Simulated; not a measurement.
# CeAlAu: unfolded bands, part 2 of 2

Aim: the bands of CeAlAu unfolded onto the small cell's zone, to see what the superstructure does to them. Spin–orbit coupling is left out of the bands unless a step names it.

DFT, LDA+U, plane-wave PAW, default files, scalar-relativistic.

So far: The starting structure; Unfolding onto the small cell.

In doubt: a part-filled 4f shell, where there is one, can sit in one of many states, so energies may not be the lowest and differences between runs may mislead; derivatives with an open 4f shell can jump between states, which bears on forces and vibrations.

## 2. Unfolding onto the small cell (continued)

The DOS has structure finer than the step of the table below, so its rows give means over 1 eV, whole bins alone (the curve runs from -19.4 to 1.98 eV). Peaks (eV: height): total -17.5: 24.2, -17.1: 20.7, -5.0: 33.9, -4.3: 14.7; Au 5d -5.0: 30.4, -4.3: 9.35; Ce 5d -5.0: 1.34, -4.3: 1.41, 0.2: 3.68, 0.6: 2.93; Al 3p -5.4: 1.71, -1.3: 1.73, -0.2: 2.39, 0.6: 1.13; Ce 4f -2.2: 10.8.

* holds the states left over by the projection beside any projected weight of its own, shared among the starred shells. Table of DOS by E, zero at the Fermi level; means over each step; 7 of 11 lines; values in states/eV/cell:

| E (eV) | total | Au 5d | Ce 5d | Al 3p | Ce 4f | Al 3s | Au 6s |
| --- | --- | --- | --- | --- | --- | --- | --- |
| -18 | 3.98 | 0.0155 | 0.0137 | 0.0921 | 2.8e-4 | 0.0270 | 0.0308 |
| -17 | 8.02 | 0.0374 | 0.0233 | 0.126 | 6.4e-4 | 0.0254 | 0.0274 |
| -16 | 0 | 0 | 0 | 0 | 0 | 0 | 0 |
| -15 | 0 | 0 | 0 | 0 | 0 | 0 | 0 |
| -14 | 0 | 0 | 0 | 0 | 0 | 0 | 0 |
| -13 | 0 | 0 | 0 | 0 | 0 | 0 | 0 |
| -12 | 0 | 0 | 0 | 0 | 0 | 0 | 0 |
| -11 | 0 | 0 | 0 | 0 | 0 | 0 | 0 |
| -10 | 0 | 0 | 0 | 0 | 0 | 0 | 0 |
| -9 | 0 | 0 | 0 | 0 | 0 | 0 | 0 |
| -8 | 0.208 | 0.0105 | 0.00152 | 0.00786 | 7.3e-5 | 0.0497 | 0.0556 |
| -7 | 2.54 | 0.704 | 0.324 | 0.0933 | 0.00541 | 0.702 | 0.401 |
| -6 | 2.10 | 1.20 | 0.197 | 0.118 | 0.00487 | 0.384 | 0.118 |
| -5 | 16.4 | 14.1 | 0.704 | 0.808 | 0.0368 | 0.0431 | 0.437 |
| -4 | 3.24 | 1.97 | 0.343 | 0.184 | 0.0115 | 0.139 | 0.462 |
| -3 | 2.27 | 0.518 | 0.536 | 0.268 | 0.110 | 0.530 | 0.115 |
| -2 | 3.24 | 0.139 | 0.423 | 0.390 | 1.86 | 0.160 | 0.0843 |
| -1 | 3.65 | 0.209 | 1.40 | 1.45 | 0.0606 | 0.124 | 0.0628 |
| 0 | 4.75 | 0.297 | 2.31 | 1.58 | 0.0944 | 0.0547 | 0.0401 |
| 1 | 3.10 | 0.201 | 1.95 | 0.568 | 0.117 | 0.0155 | 0.0174 |

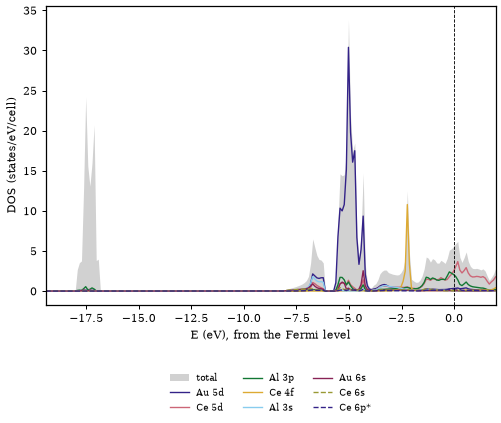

DOS against E.

Sums over each group's atoms; a table of it gives point samples, which can step over narrow peaks. The DOS of the group by E, zero at the Fermi level; 7 of 8 lines; values in states/eV:

| E (eV) | Au1: Au 5d | Ce3: Ce 5d | Al5: Al 3p | Ce3: Ce 4f | Al5: Al 3s | Au1: Au 6s | Ce3: Ce 6s |
| --- | --- | --- | --- | --- | --- | --- | --- |
| -17.5 | 0.0684 | 0.0526 | 0.332 | 8.8e-4 | 0.0899 | 0.101 | 0.0352 |
| -15.0 | 0 | 0 | 0 | 0 | 0 | 0 | 0 |
| -12.5 | 0 | 0 | 0 | 0 | 0 | 0 | 0 |
| -10.0 | 0 | 0 | 0 | 0 | 0 | 0 | 0 |
| -7.5 | 0.0392 | 0.00858 | 0.0315 | 3.8e-4 | 0.148 | 0.155 | 0.192 |
| -5.0 | 23.6 | 1.05 | 0.916 | 0.0574 | 0.0302 | 0.318 | 0.243 |
| -2.5 | 0.247 | 0.479 | 0.349 | 0.934 | 0.327 | 0.114 | 0.140 |
| 0.0 | 0.331 | 2.65 | 1.99 | 0.115 | 0.0439 | 0.0420 | 0.0430 |

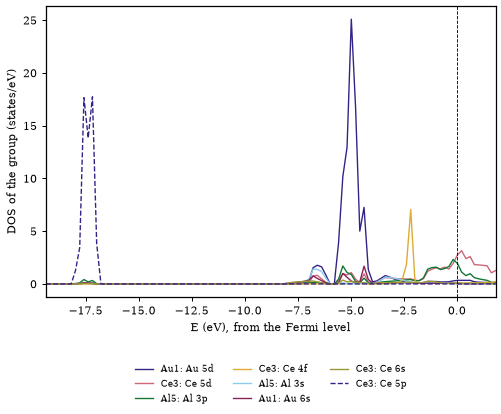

DOS of the group, plotted against E.

This run's widths, added to any smearing of the DOS itself: Gaussian 0.15 eV, Lorentzian 0.05 eV plus 0.08 an eV of depth. Intensity against binding energy, zero at the Fermi level; values in % of the maximum within 13 eV:

| binding energy (eV) | 21.2 eV | 100 eV | 1486.7 eV | 5414.7 eV | 9251.7 eV |
| --- | --- | --- | --- | --- | --- |
| 0 | 20.9 | 5.43 | 4.72 | 3.13 | 2.97 |
| 2 | 11.0 | 35.6 | 7.94 | 3.57 | 3.58 |
| 4 | 19.6 | 17.9 | 17.7 | 17.7 | 18.3 |
| 6 | 16.7 | 15.2 | 15.2 | 15.1 | 15.4 |
| 8 | 2.07 | 1.90 | 2.02 | 2.13 | 2.42 |
| 10 | 0.544 | 0.547 | 0.774 | 0.863 | 0.994 |
| 12 | - | 0.323 | 0.776 | 0.945 | 1.16 |
| 14 | - | 0.333 | 1.48 | 1.91 | 2.44 |
| 16 | - | 1.04 | 6.98 | 9.17 | 11.9 |
| 18 | - | 2.53 | 18.0 | 23.7 | 30.7 |

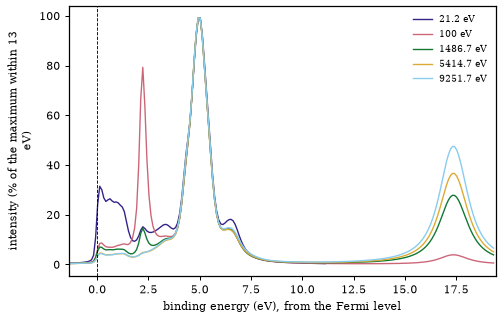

Intensity, plotted against binding energy.

Maxima picked by a test of local sharpness, so broad peaks and shoulders can be missing; peaks within 0.45 eV of a curve's cut are left out. Valence peaks, by row:

| photon energy (eV) | binding energy (eV) | height (% of the maximum within 13 eV) | main shell | its share (%) |
| --- | --- | --- | --- | --- |
| 21.2 | 6.5 | 18.18 | Au 5d | 57.74 |
| 21.2 | 5 | 100 | Au 5d | 89.01 |
| 21.2 | 3.35 | 16.12 | Ce 5d | 49.36 |
| 21.2 | 2.25 | 15.17 | Ce 5d | 49.55 |
| 21.2 | 0.6 | 26.49 | Ce 5d | 90.85 |
| 21.2 | 0.15 | 31.85 | Ce 5d | 90.43 |
| 100 | 4.95 | 100 | Au 5d | 97.54 |
| 100 | 2.2 | 80.15 | Ce 4f | 95.08 |
| 100 | 0.2 | 8.771 | Al 3p | 36.69 |
| 1487 | 17.35 | 27.88 | Ce 5p | 98.8 |
| 1487 | 4.95 | 100 | Au 5d | 97.72 |
| 1487 | 2.2 | 14.6 | Ce 4f | 71.24 |
| 1487 | 0.15 | 7.142 | Ce 5d | 54.59 |
| 5415 | 17.35 | 36.71 | Ce 5p | 99.08 |
| 5415 | 4.95 | 100 | Au 5d | 98.1 |
| 5415 | 0.15 | 4.675 | Au 5d | 51.27 |
| 9252 | 17.35 | 47.59 | Ce 5p | 99.18 |
| 9252 | 6.4 | 14.78 | Au 5d | 80.16 |
| 9252 | 5 | 100 | Au 5d | 97.22 |
| 9252 | 0.15 | 4.445 | Au 5d | 53.49 |

The intensity has structure finer than the step of the table below, so its rows give means over 2 eV, whole bins alone (the curve runs from -19.4 to 1.38 eV). Peaks (eV: height): Au L-beta5 -4.9: 100.0; Al K-beta -5.2: 42.7, -0.5: 99.8; Al K-beta, E along x -5.3: 50.6, -0.7: 104; Al K-beta, E along y -5.3: 50.6, -0.7: 104; Al K-beta, E along z -5.0: 30.3, -0.3: 98.5.

Shapes are the site's partial DOS without matrix elements, which overweights lines from ligand s bands. Table of intensity by emission energy less the core level's binding energy, zero at the Fermi level; means over each step; values in % of the unpolarised maximum:

| emission energy less the core level's binding energy (eV) | Au L-beta5 | Al K-beta | Al K-beta, E along x | Al K-beta, E along y | Al K-beta, E along z | Al L2,3 |
| --- | --- | --- | --- | --- | --- | --- |
| -18 | 5.28 | 4.01 | 4.01 | 4.01 | 3.99 | 2.02 |
| -16 | 7.15 | 2.32 | 2.26 | 2.26 | 2.44 | 1.00 |
| -14 | 10.2 | 0.712 | 0.742 | 0.742 | 0.648 | 0.433 |
| -12 | 15.9 | 0.629 | 0.700 | 0.700 | 0.483 | 0.614 |
| -10 | 27.5 | 1.00 | 1.16 | 1.16 | 0.672 | 1.57 |
| -8 | 52.1 | 3.72 | 4.50 | 4.50 | 2.14 | 20.1 |
| -6 | 88.6 | 23.3 | 28.7 | 28.7 | 12.4 | 52.0 |
| -4 | 89.7 | 23.4 | 26.8 | 26.8 | 16.4 | 30.4 |
| -2 | 54.4 | 46.4 | 50.6 | 50.6 | 37.7 | 31.5 |
| 0 | 29.6 | 59.9 | 58.3 | 58.3 | 57.9 | 7.20 |

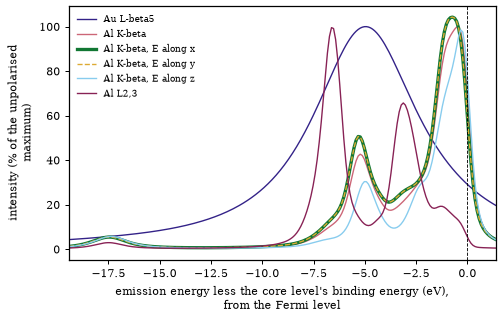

Intensity, plotted against emission energy less the core level's binding energy.

Sums over each group's atoms; left-over states aren't shared out by site. Site centres, by row:

| group | element | shell | occupied states | centre of occupied part (eV) | centre up to the window's top (eV) |
| --- | --- | --- | --- | --- | --- |
| Au1 | Au | 6s | 1.82 | -5.363 | -5.182 |
| Au1 | Au | 5d | 19 | -4.935 | -4.81 |
| Ce3 | Ce | 6s | 1.11 | -4.617 | -4.179 |
| Ce3 | Ce | 5p | 11.55 | -17.38 | -17.38 |
| Ce3 | Ce | 5d | 4.86 | -2.686 | -1.048 |
| Ce3 | Ce | 4f | 2.141 | -2.248 | -1.81 |
| Al5 | Al | 3s | 2.221 | -5.106 | -4.969 |
| Al5 | Al | 3p | 4.517 | -2.957 | -2.174 |

Window up to 2.0 eV. Shell moments, by row:

| element | shell | occupied states an atom | centre of occupied part (eV) | rms width of occupied part (eV) | centre up to the window's top (eV) | rms width up to the window's top (eV) |
| --- | --- | --- | --- | --- | --- | --- |
| Au | 6s | 0.9098 | -5.363 | 2.773 | -5.182 | 2.938 |
| Au | 6p* | 0.1167 | -1.93 | 2.325 | -0.6348 | 2.239 |
| Au | 5d | 9.499 | -4.935 | 1.089 | -4.81 | 1.365 |
| Ce | 6s | 0.555 | -4.617 | 2.99 | -4.179 | 3.247 |
| Ce | 5p | 5.774 | -17.38 | 0.229 | -17.38 | 0.229 |
| Ce | 6p* | 0.2667 | -3.3 | 2.406 | -2.08 | 2.775 |
| Ce | 5d | 2.43 | -2.686 | 2.511 | -1.048 | 2.591 |
| Ce | 4f | 1.071 | -2.248 | 0.7032 | -1.81 | 1.357 |
| Al | 3s | 1.11 | -5.106 | 2.839 | -4.969 | 2.952 |
| Al | 3p | 2.259 | -2.957 | 3.824 | -2.174 | 3.7 |

Shapes are the site's partial DOS without matrix elements, which overweights lines from ligand s bands. Emission peaks, by row:

| line | energy (eV) | height (%) |
| --- | --- | --- |
| Au L-beta5 | -4.95 | 100 |
| Al K-beta | -17.45 | 5.513 |
| Al K-beta | -5.2 | 42.68 |
| Al K-beta | -0.45 | 100 |
| Al K-beta, E along x | -17.45 | 5.436 |
| Al K-beta, E along x | -5.3 | 50.8 |
| Al K-beta, E along x | -0.75 | 104.3 |
| Al K-beta, E along y | -17.45 | 5.436 |
| Al K-beta, E along y | -5.3 | 50.8 |
| Al K-beta, E along y | -0.75 | 104.3 |
| Al K-beta, E along z | -17.35 | 5.694 |
| Al K-beta, E along z | -5 | 30.48 |
| Al K-beta, E along z | -0.3 | 98.82 |
| Al L2,3 | -6.6 | 100 |
| Al L2,3 | -3.15 | 65.71 |
| Al L2,3 | -1.3 | 19.3 |

Recipe: projected DOS times atomic cross section and asymmetry factor (linear light, 0° from the polarisation), occupied states only, Fermi edge at 300 K, a Lorentzian width of 0.05 eV growing by 0.08 eV per eV of binding energy, and a resolution of 0.15 eV. Curves are cut 10 eV under the photon energy, above any shell that the free atom's threshold puts out of reach, or at the lower edge of the window: 11.2 eV at 21.2 eV, 19.4 eV at 100 eV, 19.4 eV at 1486.7 eV, 19.4 eV at 5414.7 eV and 19.4 eV at 9251.7 eV. A star in tables and legends marks shells that hold the states left over by the projection (0.7 % of the filled ones), a stand-in for orbitals that the files don't project on. Matrix elements of the solid and inelastic losses aren't modelled, nor non-dipole terms, which matter above 3 keV.

How the area divides among the shells (%):

| shell | 21.2 eV | 100 eV | 1486.7 eV | 5414.7 eV | 9251.7 eV |
| --- | --- | --- | --- | --- | --- |
| Au 6s | 0.3 | 0.3 | 0.8 | 1.7 | 2.9 |
| Au 5d | 60.6 | 67.4 | 61.4 | 58.5 | 51.9 |
| Ce 5p | 0.0 | 3.9 | 28.7 | 36.0 | 41.8 |
| Ce 5d | 35.9 | 0.8 | 4.5 | 1.9 | 1.3 |
| Ce 4f | 1.4 | 21.5 | 2.7 | 0.2 | 0.1 |
| Al 3s | 1.2 | 2.5 | 1.3 | 0.9 | 0.9 |
| Al 3p | 0.3 | 3.3 | 0.2 | 0.0 | 0.0 |

Cross sections used, in Mb an electron:

| shell | 21.2 eV | 100 eV | 1486.7 eV | 5414.7 eV | 9251.7 eV |
| --- | --- | --- | --- | --- | --- |
| Au 6s | 0.081 | 0.0087 | 2.8e-4 | 3.0e-5 | 1.1e-5 |
| Au 5d | 3.0 | 0.18 | 0.0024 | 1.2e-4 | 2.6e-5 |
| Ce 5p | - | 0.055 | 0.0016 | 1.1e-4 | 3.0e-5 |
| Ce 5d | 3.6 | 0.012 | 6.8e-4 | 1.8e-5 | 2.9e-6 |
| Ce 4f | 0.19 | 0.99 | 0.0011 | 6.0e-6 | 5.5e-7 |
| Al 3s | 0.15 | 0.053 | 3.5e-4 | 1.3e-5 | 2.9e-6 |
| Al 3p | 0.070 | 0.040 | 4.0e-5 | 4.4e-7 | 5.9e-8 |

States with weight above 0.08 nearest the zero at Γ of the zone, within the window kept, -8.2 to 2.3 eV (levels that the program groups as degenerate share a row):

| E (eV) | weight, total | spin |
| --- | --- | --- |
| -0.78 | 1.75 | up |
| -0.69 | 1.73 | down |
| 0.17 | 0.86 | up |
| 0.37 | 0.86 | down |
| 1.21 | 0.47 | up |
| 1.33 | 0.48 | down |
| 1.60 | 0.86 | down |
| 1.73 | 0.65 | up |
| 1.73 | 0.18 | up |
| 1.82 | 0.65 | up |

States with weight above 0.08 nearest the zero at A of the zone, within the window kept, -8.2 to 2.3 eV (levels that the program groups as degenerate share a row):

| E (eV) | weight, total | spin |
| --- | --- | --- |
| -0.78 | 0.25 | up |
| -0.69 | 0.27 | down |
| 0.17 | 0.14 | up |
| 0.37 | 0.14 | down |
| 1.21 | 1.53 | up |
| 1.33 | 1.52 | down |
| 1.60 | 0.14 | down |
| 1.73 | 1.35 | up |
| 1.73 | 1.82 | up |
| 1.82 | 0.35 | up |

At the Fermi level the DOS is 5.61 states/eV a cell, and on the broadened curves Ce 5d holds 46 % of the total there.

## 3. What came out

```yaml
least_gap_of_the_main_run_on_its_meshes_and_path: under 0.05 eV or none
weight_of_the_stored_levels_near_the_edges_6_ev_each_way_at_most_held_by_levels_of_under_half_a_state: 22 %, in 10.2 levels a point
strongest_listed_peak_within_13_ev_of_the_zero_at_1486p7_ev: 5.0 eV binding, mostly Au 5d
strongest_listed_peak_within_13_ev_of_the_zero_at_21p2_ev: 5.0 eV binding, mostly Au 5d
au_5d_centre_of_the_filled_part: -4.93 eV (9.5 states an atom)
```

In words: In CeAlAu, 41 % of the unfolded weight of the stored levels near the edges (6 eV each way at most) lies in levels of weight 0.8 or more, which follow one band of the small cell, and 22 % in levels under 0.5 (counting the strongest levels, 40 or so a point); close or degenerate levels can share a band's weight without a visible splitting, and the cell has no clear gap on its mesh. At 21.2 eV the valence spectrum has its highest listed peaks within 10.8 eV at 0.1 eV (Ce 5d), 0.6 eV (Ce 5d) and 5.0 eV (Au 5d). At 1486.7 eV the valence spectrum has its highest listed peak within 13 eV at 5.0 eV (Au 5d). The shell named is the one with most of the intensity, cross sections included, not always the one with most states there. The state is magnetic, reached from one typed start; no other magnetic start was tried. The structure comes from a computed Materials Project entry, not from a measurement. Band theory can't give the multiplets or the screened and unscreened peaks that open f shells show in photoemission, so the f part is a rough guide. Spin–orbit coupling is left out, which matters for the heavy atoms here. The small cell is a construct: the lattice that results if the sites told apart by the superstructure are taken as alike. No such crystal need exist. Point labels of the unfolded spectra are those of the small cell's ideal zone; band tables of other cells use their own zones, and a strained cell shifts the points a little. In an ordered cell, fractional weights come from the new period, which folds the small cell's bands onto each other and mixes them.

Run time: 69 s on 4 threads of Intel Xeon Platinum 8559C (Emerald Rapids), shared host (SCF, states at listed k-points, bands and DOS, LDA+U, spin-polarised, CeAlAu, 6 atoms, k-mesh 12×12×6, cutoff 420 eV, dense mesh 12×12×6).

[Logs are printed without paths, hosts, clocks, repeated set-up lines and the standing remarks that a program may print on its own settings, such as how far it seeks lower states.]

[Hosts, paths, dates, database ids (printed as entryN), source tags and the programs' standing remarks are cut or masked in the printed files.]

[Maps of the electrostatic potential energy from the program leave out the sawtooth potential of an applied field or a dipole correction, so their vacuum need not be flat; work functions include it.]
